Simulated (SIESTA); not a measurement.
**Energy of PbF2 along an even scaling of the cell**

System: PbF2 (Fm-3m, 3 atoms in the cell).
Method: Kohn-Sham DFT of a periodic cell, PBE, PseudoDojo 0.4 standard, converted to PSML, no spin polarisation (SIESTA 5.4.2).

The 7 runs differ only in the geometry, by an even scaling of the cell at fixed fractional positions. The structure derives from an entry of the Crystallography Open Database.

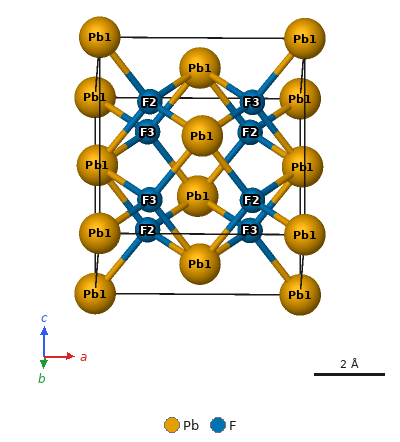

Figure 1. The structure of run 4 (ball-and-stick view of the cell 4 times as large as that of the calculation, set on its symmetry axes, seen at an oblique angle; atoms are numbered from 1 in the order of the input).

### Input of run 4
```
SystemName                      Fluorocronite
SystemLabel                     PbF2
NumberOfSpecies                 2
NumberOfAtoms                   3
%block ChemicalSpeciesLabel
  1  82 Pb
  2   9 F
%endblock ChemicalSpeciesLabel

LatticeConstant                 1.0 Ang
%block LatticeVectors
     0.0000000000     2.9636600000     2.9636600000
     2.9636600000     0.0000000000     2.9636600000
     2.9636600000     2.9636600000     0.0000000000
%endblock LatticeVectors
AtomicCoordinatesFormat         Fractional
%block AtomicCoordinatesAndAtomicSpecies
     0.0000000000     0.0000000000     0.0000000000  1  Pb
     0.7500000000     0.7500000000     0.7500000000  2  F
     0.2500000000     0.2500000000     0.2500000000  2  F
%endblock AtomicCoordinatesAndAtomicSpecies

%block kgrid.MonkhorstPack
    8   0   0  0.0
    0   8   0  0.0
    0   0   8  0.0
%endblock kgrid.MonkhorstPack
XC.Functional                   GGA
XC.Authors                      PBE
PAO.BasisSize                   DZP
PAO.EnergyShift                 0.002 Ry
Mesh.Cutoff                     800 Ry
OccupationFunction              FD
ElectronicTemperature           0.05 eV
MaxSCFIterations                120
SCF.MustConverge                false
SCF.Mixer.Method                Pulay
SCF.Mixer.Weight                0.25
SCF.Mixer.History               8
SCF.DM.Tolerance                5.0e-05
SCF.H.Tolerance                 1.0e-03 eV
WriteForces                     true
Charge.Mulliken                 end
```

Command:
```bash
siesta PbF2.fdf > PbF2.out 2>&1
```

Lattice vectors (Å) and fractional positions of run 4:
```
   0.000000    2.963660    2.963660
   2.963660    0.000000    2.963660
   2.963660    2.963660    0.000000
Pb  0.000000  0.000000  0.000000
F   0.750000  0.750000  0.750000
F   0.250000  0.250000  0.250000
```

Run 2 differs from it as follows:
```diff
-     0.0000000000     2.9636600000     2.9636600000
-     2.9636600000     0.0000000000     2.9636600000
-     2.9636600000     2.9636600000     0.0000000000
+     0.0000000000     2.9236056305     2.9236056305
+     2.9236056305     0.0000000000     2.9236056305
+     2.9236056305     2.9236056305     0.0000000000
```

### Results, with one run withheld

```csv
run,volume per atom (Å³),"free energy per atom, from the lowest run given (meV)",pressure (GPa),gap on the mesh (eV)
1,16.313,43.52,8.90,4.34
2,16.660,?,?,?
3,17.007,14.46,4.79,4.36
4,17.354,6.04,3.00,4.36
5,17.701,1.36,1.37,4.36
6,18.048,0.00,−0.07,4.35
7,18.395,1.40,−1.17,4.34
```

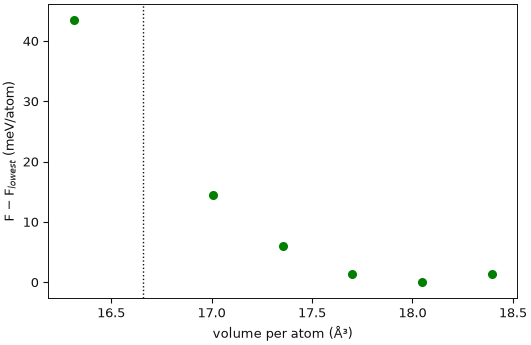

Figure 2. Free energy per atom of the runs given; the dotted line marks run 2.

Estimate the energy of run 2 from the others.

A cubic polynomial in V^(−2/3) (the Birch–Murnaghan form), fitted to the 6 runs given, misses them by at most 0.06 meV per atom. With x = V^(−2/3) − 0.14866 Å⁻², it reads F = 4.5004 + 2791.5 x + 4.2835e+05 x² + 4.996e+05 x³ (meV per atom). At run 2 it gives 26.74 meV per atom, and the run itself gives 26.81. The slope of the fit gives a pressure −dF/dV of 6.68 GPa there, and the run prints 6.64 GPa. The fit has its minimum at 18.040 Å³ per atom, where V d²F/dV² gives 70.7 GPa: the bulk modulus at this level, since symmetry fixes the shape and the positions.

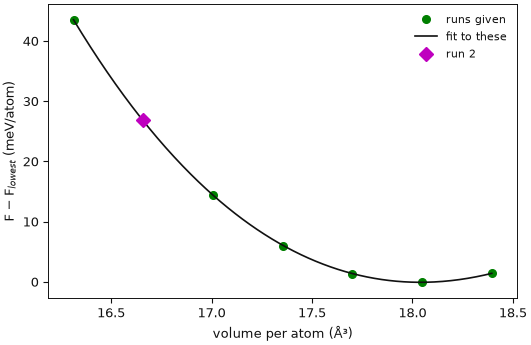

Figure 3. The fit and the withheld run.

### Some lines of the output (run 2)
```
[...]
outcell: Cell volume (Ang**3)        :     49.9789
stepf: Fermi-Dirac step function
siesta: Etot    =     -3256.457387
siesta: FreeEng =     -3256.457387
        iscf     Eharris(eV)        E_KS(eV)     FreeEng(eV)     dDmax    Ef(eV) dHmax(eV)
siesta: E_KS(eV) =            -3258.9043
siesta: E_KS - E_eggbox =     -3258.9043
siesta: Etot    =     -3258.904310
siesta: FreeEng =     -3258.904310
siesta:         Fermi =      -4.642031
siesta: Cell volume =         49.978862 Ang**3
    Orbital volume contribution        =           2.252794 eV
```

Notes: Points of doubt noted for this run: mulliken charges of long orbitals. Spin–orbit coupling is left out, which matters for Pb. With a small basis of atomic orbitals these values can differ much from converged plane-wave results.

Time and hardware: 7 timed runs behind this (PBE single point; inputs of 3 atoms) needed 42 to 48 s of wall time each (median 44 s), on one thread of Arm Neoverse V2. The hosts were shared, so the times are rough.
